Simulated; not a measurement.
**TaHO (triplet): PBE, BLYP, r2SCAN, B97M-V, PBE0, B3LYP over vertical spin and charge gaps, def2-QZVPP**

How well do these functionals follow the top wave-function level for TaHO (triplet) over vertical spin and charge gaps?

Method: def2-QZVPP, all electrons in the functionals; program: unnamed code, Gaussian basis.

Plan: PBE, BLYP, r2SCAN, B97M-V, PBE0, B3LYP, at charge 0, triplet; charge 0, singlet; charge 0, quintet; charge 1, doublet; charge 1, quartet.

2 further runs of the same task are left out: 2 set aside as unsound or not needed. Runs told in other sessions of the task aren't counted.

## (1) What is computed

The geometry is a PBE0/def2-TZVP stationary point (not a proven minimum). No spin-orbit coupling is included. Elements past krypton take def2 core potentials.

3 atoms, charge 0, spin multiplicity 3.

Atoms are counted from 1 here; the program's logs count them from 0.

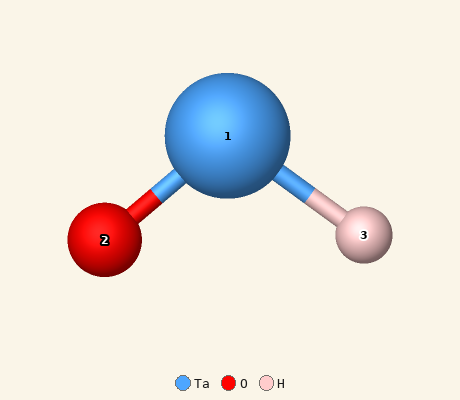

The geometry (tantalum blue, oxygen red, hydrogen pink); atoms are numbered from 1 in the order of the file.

No dispersion term is added; B97M-V holds VV10 nonlocal correlation. B3LYP takes the VWN-RPA correlation.

The geometry shown and the zero of energy belong to the point charge 0, triplet. The yardstick, UCCSD(T), and other wave-function levels (R restricted, U unrestricted, valence and pair active spaces) come from earlier runs.

## (2) PBE, charge 0, triplet

The input, in.yaml:

```yaml
crystal:
  periodic: [false, false, false]
  atoms:
    - {symbol: Ta, position_ang: [0.000000, -0.016196, 0.134207]}
    - {symbol: O, position_ang: [0.000000, 0.077043, -1.558659]}
    - {symbol: H, position_ang: [0.000000, 1.684643, 0.648045]}
basis:
  gaussian: {orbitals: "def2-QZVPP.json"}
magnetization: {spin_polarized: true, initial_magnetization: 2}
hamiltonian: {xc: {name: PBE}}
output: {orbitals: {seedname: orbitals}}
```

The run is started by

```console
> dft run in.yaml --threads 2 --pin off --events-out ev --progress --plain --max-ram 23808MiB --backend cuda --devices 0, --max-vram 18GiB
```

Output, shortened:

```text
Functional definition: PBE
  name "PBE"
  cite "Perdew, Burke & Ernzerhof, Phys. Rev. Lett. 77, 3865 (1996) doi:10.1103/PhysRevLett.77.3865"
  parent pbe
[...]
634 factors; their error is unknown
[...]
mean field -3613.70518988 eV, -132.8012162707 hartree, gradient 2.7e-5 eV, S^2 2.010397; 5 other end points of the search recorded, 0 dependent functions left out
reference -3613.70523562 eV, -132.8012179517 hartree; 12, 10 occupied and 156, 158 virtual orbitals, 634 factors
Total energy: -3613.70523562 eV, -132.8012179517 hartree
```

Wall time 3.5 s (1 × H100 (card shared with other runs) with 2 threads of AMD EPYC 7R13, shared host); peak host memory 0.8 GiB.

From the report: ⟨S²⟩ of the determinant 2.010 (pure triplet: 2.00).

## (3) PBE, charge 0, singlet

in.yaml, as its differences from that of step 2:

```diff
@@ -8,3 +8,3 @@
   gaussian: {orbitals: "def2-QZVPP.json"}
-magnetization: {spin_polarized: true, initial_magnetization: 2}
+magnetization: {spin_polarized: true, initial_magnetization: 0}
 hamiltonian: {xc: {name: PBE}}
```

The command is unchanged.

Output, shortened:

```text
Functional definition: PBE
  name "PBE"
  cite "Perdew, Burke & Ernzerhof, Phys. Rev. Lett. 77, 3865 (1996) doi:10.1103/PhysRevLett.77.3865"
  parent pbe
[...]
634 factors; their error is unknown
[...]
mean field -3613.61653617 eV, -132.7979583068 hartree, gradient 2.8e-5 eV, S^2 0.817989; 16 other end points of the search recorded, 0 dependent functions left out
reference -3613.61657901 eV, -132.7979598813 hartree; 11, 11 occupied and 157, 157 virtual orbitals, 634 factors
Total energy: -3613.61657901 eV, -132.7979598813 hartree
```

It took 4.7 s on 1 × H100 (card shared with other runs) with 2 threads of AMD EPYC 7R13, shared host; peak host memory 0.84 GiB.

From the report: ⟨S²⟩ of the determinant 0.818 (pure singlet: 0.00). The determinant of PBE (⟨S²⟩ 0.82) is far from a pure spin state, so its energy mixes those of several spin states; that is harmless only where they are near-degenerate.

From charge 0, triplet: +2.0 kcal/mol.

## (4) PBE, charge 0, quintet

in.yaml, as its differences from that of step 3:

```diff
@@ -8,3 +8,3 @@
   gaussian: {orbitals: "def2-QZVPP.json"}
-magnetization: {spin_polarized: true, initial_magnetization: 0}
+magnetization: {spin_polarized: true, initial_magnetization: 4}
 hamiltonian: {xc: {name: PBE}}
```

Same command.

Output, shortened:

```text
Functional definition: PBE
  name "PBE"
  cite "Perdew, Burke & Ernzerhof, Phys. Rev. Lett. 77, 3865 (1996) doi:10.1103/PhysRevLett.77.3865"
  parent pbe
[...]
634 factors; their error is unknown
[...]
mean field -3609.46874558 eV, -132.6455298144 hartree, gradient 1.6e-5 eV, S^2 6.008937; 13 other end points of the search recorded, 0 dependent functions left out
reference -3609.46879611 eV, -132.6455316711 hartree; 13, 9 occupied and 155, 159 virtual orbitals, 634 factors
Total energy: -3609.46879611 eV, -132.6455316711 hartree
```

It took 4.6 s on 1 × H100 (card shared with other runs) with 2 threads of AMD EPYC 7R13, shared host; peak host memory 0.82 GiB.

From the report: ⟨S²⟩ of the determinant 6.009 (pure quintet: 6.00).

From charge 0, triplet: +97.7 kcal/mol.

## (5) PBE, charge 1, doublet

in.yaml, as its differences from that of step 4:

```diff
@@ -8,3 +8,4 @@
   gaussian: {orbitals: "def2-QZVPP.json"}
-magnetization: {spin_polarized: true, initial_magnetization: 4}
+total_charge: 1
+magnetization: {spin_polarized: true, initial_magnetization: 1}
 hamiltonian: {xc: {name: PBE}}
```

The command is unchanged.

Output, shortened:

```text
Functional definition: PBE
  name "PBE"
  cite "Perdew, Burke & Ernzerhof, Phys. Rev. Lett. 77, 3865 (1996) doi:10.1103/PhysRevLett.77.3865"
  parent pbe
[...]
634 factors; their error is unknown
[...]
mean field -3605.92497599 eV, -132.5152986838 hartree, gradient 2.7e-6 eV, S^2 0.754967; 4 other end points of the search recorded, 0 dependent functions left out
reference -3605.92501405 eV, -132.5153000825 hartree; 11, 10 occupied and 157, 158 virtual orbitals, 634 factors
Total energy: -3605.92501405 eV, -132.5153000825 hartree
```

It took 2.3 s on 1 × H100 (card shared with other runs) with 2 threads of AMD EPYC 7R13, shared host; peak host memory 0.81 GiB.

From the report: ⟨S²⟩ of the determinant 0.755 (pure doublet: 0.75).

From charge 0, triplet: +179.4 kcal/mol.

## (6) PBE, charge 1, quartet

in.yaml, as its differences from that of step 5:

```diff
@@ -9,3 +9,3 @@
 total_charge: 1
-magnetization: {spin_polarized: true, initial_magnetization: 1}
+magnetization: {spin_polarized: true, initial_magnetization: 3}
 hamiltonian: {xc: {name: PBE}}
```

Launched as before.

Output, shortened:

```text
Functional definition: PBE
  name "PBE"
  cite "Perdew, Burke & Ernzerhof, Phys. Rev. Lett. 77, 3865 (1996) doi:10.1103/PhysRevLett.77.3865"
  parent pbe
[...]
634 factors; their error is unknown
[...]
mean field -3602.78576169 eV, -132.3999346861 hartree, gradient 1.8e-5 eV, S^2 3.764136; 10 other end points of the search recorded, 0 dependent functions left out
reference -3602.78580422 eV, -132.3999362490 hartree; 12, 9 occupied and 156, 159 virtual orbitals, 634 factors
Total energy: -3602.78580422 eV, -132.3999362490 hartree
```

Run time: 3.1 s. Hardware: 1 × H100 (card shared with other runs) with 2 threads of AMD EPYC 7R13, shared host; peak host memory 0.82 GiB.

From the report: ⟨S²⟩ of the determinant 3.764 (pure quartet: 3.75).

From charge 0, triplet: +251.8 kcal/mol.

## (7) BLYP, charge 0, triplet

in.yaml, as its differences from that of step 6:

```diff
@@ -8,5 +8,3 @@
   gaussian: {orbitals: "def2-QZVPP.json"}
-total_charge: 1
-magnetization: {spin_polarized: true, initial_magnetization: 3}
-hamiltonian: {xc: {name: PBE}}
-output: {orbitals: {seedname: orbitals}}
+magnetization: {spin_polarized: true, initial_magnetization: 2}
+hamiltonian: {xc: {name: BLYP}}
```

Launched as before.

Output, shortened:

```text
Functional definition: BLYP
  name "BLYP"
  cite "Becke, Phys. Rev. A 38, 3098 (1988) doi:10.1103/PhysRevA.38.3098"
  cite "Lee, Yang & Parr, Phys. Rev. B 37, 785 (1988) doi:10.1103/PhysRevB.37.785"
[...]
634 factors; their error is unknown
[...]
mean field -3614.42444245 eV, -132.8276483151 hartree, gradient 3.0e-5 eV, S^2 2.005961; 5 other end points of the search recorded, 0 dependent functions left out
reference -3614.42472233 eV, -132.8276586006 hartree; 12, 10 occupied and 156, 158 virtual orbitals, 634 factors
Total energy: -3614.42472233 eV, -132.8276586006 hartree
```

Run time: 2.2 s. Hardware: 1 × H100 (card shared with other runs) with 2 threads of AMD EPYC 7R13, shared host; peak host memory 0.8 GiB.

From the report: ⟨S²⟩ of the determinant 2.006 (pure triplet: 2.00).

## (8) BLYP, charge 0, singlet

in.yaml, as its differences from that of step 7:

```diff
@@ -8,3 +8,3 @@
   gaussian: {orbitals: "def2-QZVPP.json"}
-magnetization: {spin_polarized: true, initial_magnetization: 2}
+magnetization: {spin_polarized: true, initial_magnetization: 0}
 hamiltonian: {xc: {name: BLYP}}
```

The command is unchanged.

Output, shortened:

```text
Functional definition: BLYP
  name "BLYP"
  cite "Becke, Phys. Rev. A 38, 3098 (1988) doi:10.1103/PhysRevA.38.3098"
  cite "Lee, Yang & Parr, Phys. Rev. B 37, 785 (1988) doi:10.1103/PhysRevB.37.785"
[...]
634 factors; their error is unknown
[...]
mean field -3614.43948395 eV, -132.8282010801 hartree, gradient 1.8e-5 eV, S^2 0.753859; 13 other end points of the search recorded, 0 dependent functions left out
reference -3614.43976300 eV, -132.8282113348 hartree; 11, 11 occupied and 157, 157 virtual orbitals, 634 factors
Total energy: -3614.43976300 eV, -132.8282113348 hartree
```

It took 4 s on 1 × H100 (card shared with other runs) with 2 threads of AMD EPYC 7R13, shared host; peak host memory 0.83 GiB.

From the report: ⟨S²⟩ of the determinant 0.754 (pure singlet: 0.00). The determinant of BLYP (⟨S²⟩ 0.75) is far from a pure spin state, so its energy mixes those of several spin states; that is harmless only where they are near-degenerate.

From charge 0, triplet: -0.3 kcal/mol.

## (9) BLYP, charge 0, quintet

in.yaml, as its differences from that of step 8:

```diff
@@ -8,3 +8,3 @@
   gaussian: {orbitals: "def2-QZVPP.json"}
-magnetization: {spin_polarized: true, initial_magnetization: 0}
+magnetization: {spin_polarized: true, initial_magnetization: 4}
 hamiltonian: {xc: {name: BLYP}}
```

The command is unchanged.

Output, shortened:

```text
Functional definition: BLYP
  name "BLYP"
  cite "Becke, Phys. Rev. A 38, 3098 (1988) doi:10.1103/PhysRevA.38.3098"
  cite "Lee, Yang & Parr, Phys. Rev. B 37, 785 (1988) doi:10.1103/PhysRevB.37.785"
[...]
634 factors; their error is unknown
[...]
mean field -3609.98726072 eV, -132.6645848942 hartree, gradient 2.1e-5 eV, S^2 6.005233; 9 other end points of the search recorded, 0 dependent functions left out
reference -3609.98754233 eV, -132.6645952431 hartree; 13, 9 occupied and 155, 159 virtual orbitals, 634 factors
Total energy: -3609.98754233 eV, -132.6645952431 hartree
```

It took 9 s on 1 × H100 (card shared with other runs) with 2 threads of AMD EPYC 7R13, shared host; peak host memory 0.83 GiB.

From the report: ⟨S²⟩ of the determinant 6.005 (pure quintet: 6.00).

From charge 0, triplet: +102.3 kcal/mol.

## (10) BLYP, charge 1, doublet

in.yaml, as its differences from that of step 9:

```diff
@@ -8,3 +8,4 @@
   gaussian: {orbitals: "def2-QZVPP.json"}
-magnetization: {spin_polarized: true, initial_magnetization: 4}
+total_charge: 1
+magnetization: {spin_polarized: true, initial_magnetization: 1}
 hamiltonian: {xc: {name: BLYP}}
```

Same command.

Output, shortened:

```text
Functional definition: BLYP
  name "BLYP"
  cite "Becke, Phys. Rev. A 38, 3098 (1988) doi:10.1103/PhysRevA.38.3098"
  cite "Lee, Yang & Parr, Phys. Rev. B 37, 785 (1988) doi:10.1103/PhysRevB.37.785"
[...]
634 factors; their error is unknown
[...]
mean field -3606.80723644 eV, -132.5477211573 hartree, gradient 1.7e-5 eV, S^2 0.753065; 4 other end points of the search recorded, 0 dependent functions left out
reference -3606.80750513 eV, -132.5477310316 hartree; 11, 10 occupied and 157, 158 virtual orbitals, 634 factors
Total energy: -3606.80750513 eV, -132.5477310316 hartree
```

Wall time 2.4 s (1 × H100 (card shared with other runs) with 2 threads of AMD EPYC 7R13, shared host); peak host memory 0.81 GiB.

From the report: ⟨S²⟩ of the determinant 0.753 (pure doublet: 0.75).

From charge 0, triplet: +175.7 kcal/mol.

## (11) BLYP, charge 1, quartet

in.yaml, as its differences from that of step 10:

```diff
@@ -9,3 +9,3 @@
 total_charge: 1
-magnetization: {spin_polarized: true, initial_magnetization: 1}
+magnetization: {spin_polarized: true, initial_magnetization: 3}
 hamiltonian: {xc: {name: BLYP}}
```

Launched as before.

Output, shortened:

```text
Functional definition: BLYP
  name "BLYP"
  cite "Becke, Phys. Rev. A 38, 3098 (1988) doi:10.1103/PhysRevA.38.3098"
  cite "Lee, Yang & Parr, Phys. Rev. B 37, 785 (1988) doi:10.1103/PhysRevB.37.785"
[...]
634 factors; their error is unknown
[...]
mean field -3603.46602389 eV, -132.4249338611 hartree, gradient 8.4e-6 eV, S^2 3.756114; 11 other end points of the search recorded, 0 dependent functions left out
reference -3603.46629214 eV, -132.4249437190 hartree; 12, 9 occupied and 156, 159 virtual orbitals, 634 factors
Total energy: -3603.46629214 eV, -132.4249437190 hartree
```

Run time: 3.9 s. Hardware: 1 × H100 (card shared with other runs) with 2 threads of AMD EPYC 7R13, shared host; peak host memory 0.82 GiB.

From the report: ⟨S²⟩ of the determinant 3.756 (pure quartet: 3.75).

From charge 0, triplet: +252.7 kcal/mol.

## (12) r2SCAN, charge 0, triplet

in.yaml, as its differences from that of step 11:

```diff
@@ -8,4 +8,3 @@
   gaussian: {orbitals: "def2-QZVPP.json"}
-total_charge: 1
-magnetization: {spin_polarized: true, initial_magnetization: 3}
-hamiltonian: {xc: {name: BLYP}}
+magnetization: {spin_polarized: true, initial_magnetization: 2}
+hamiltonian: {xc: {name: r2SCAN}}
```

Same command.

Output, shortened:

```text
Functional definition: r2SCAN
  name "r2SCAN"
  cite "Furness, Kaplan, Ning, Perdew & Sun, J. Phys. Chem. Lett. 11, 8208 (2020) doi:10.1021/acs.jpclett.0c02405"
  cite "Furness, Kaplan, Ning, Perdew & Sun, J. Phys. Chem. Lett. 11, 9248 (2020) doi:10.1021/acs.jpclett.0c03077"
  parent r2scan
[...]
634 factors; their error is unknown
[...]
mean field -3614.68863401 eV, -132.8373571759 hartree, gradient 3.3e-5 eV, S^2 2.014855; 4 other end points of the search recorded, 0 dependent functions left out
reference -3614.68865344 eV, -132.8373578899 hartree; 12, 10 occupied and 156, 158 virtual orbitals, 634 factors
Total energy: -3614.68865344 eV, -132.8373578899 hartree
```

Wall time 2.5 s (1 × H100 (card shared with other runs) with 2 threads of AMD EPYC 7R13, shared host); peak host memory 0.84 GiB.

From the report: ⟨S²⟩ of the determinant 2.015 (pure triplet: 2.00).

## (13) r2SCAN, charge 0, singlet

in.yaml, as its differences from that of step 12:

```diff
@@ -8,3 +8,3 @@
   gaussian: {orbitals: "def2-QZVPP.json"}
-magnetization: {spin_polarized: true, initial_magnetization: 2}
+magnetization: {spin_polarized: true, initial_magnetization: 0}
 hamiltonian: {xc: {name: r2SCAN}}
```

Launched as before.

Output, shortened:

```text
Functional definition: r2SCAN
  name "r2SCAN"
  cite "Furness, Kaplan, Ning, Perdew & Sun, J. Phys. Chem. Lett. 11, 8208 (2020) doi:10.1021/acs.jpclett.0c02405"
  cite "Furness, Kaplan, Ning, Perdew & Sun, J. Phys. Chem. Lett. 11, 9248 (2020) doi:10.1021/acs.jpclett.0c03077"
  parent r2scan
[...]
634 factors; their error is unknown
[...]
mean field -3614.59143517 eV, -132.8337851844 hartree, gradient 1.9e-5 eV, S^2 0.901597; 12 other end points of the search recorded, 0 dependent functions left out
reference -3614.59145622 eV, -132.8337859579 hartree; 11, 11 occupied and 157, 157 virtual orbitals, 634 factors
Total energy: -3614.59145622 eV, -132.8337859579 hartree
```

Run time: 9.5 s. Hardware: 1 × H100 (card shared with other runs) with 2 threads of AMD EPYC 7R13, shared host; peak host memory 0.88 GiB.

From the report: ⟨S²⟩ of the determinant 0.902 (pure singlet: 0.00). The determinant of r2SCAN (⟨S²⟩ 0.90) is far from a pure spin state, so its energy mixes those of several spin states; that is harmless only where they are near-degenerate.

From charge 0, triplet: +2.2 kcal/mol.

(Continued in part 2 of 3.)
